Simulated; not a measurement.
# O on the N site in AlN: how the atoms around it move

O on the N site in AlN, a crystal with space group P6₃mc: charge state +1, in a supercell of 72 atoms. The atoms were relaxed with r²SCAN.

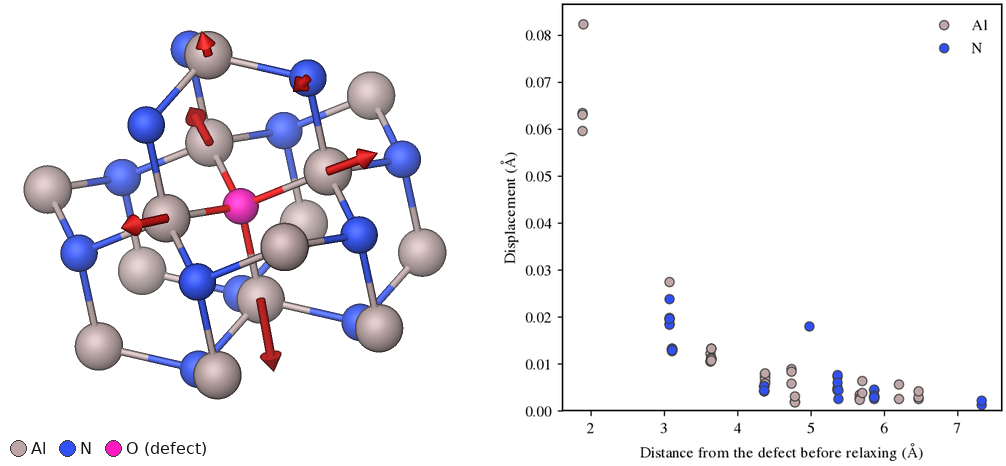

Left: the surroundings of the defect before relaxing, with arrows 18 times as long as the displacements. Right: how far each other atom moves.

The nearest neighbours of the O atom are four Al. Their distance from it grows from 1.89 to 1.96 Å on average. The largest displacement of another atom is 0.08 Å; beyond 4.7 Å, half the shortest distance between a defect and its periodic image, no atom moves by more than 0.02 Å.

Measured cost: 91 s on 4 threads of Intel Xeon Platinum 8259CL at 2.50GHz (Skylake/Cascade Lake), shared host (relaxation of atoms, r2SCAN, Al36N35O, 72 atoms, charge +1, k-mesh 1×1×1, cutoff 500 eV).
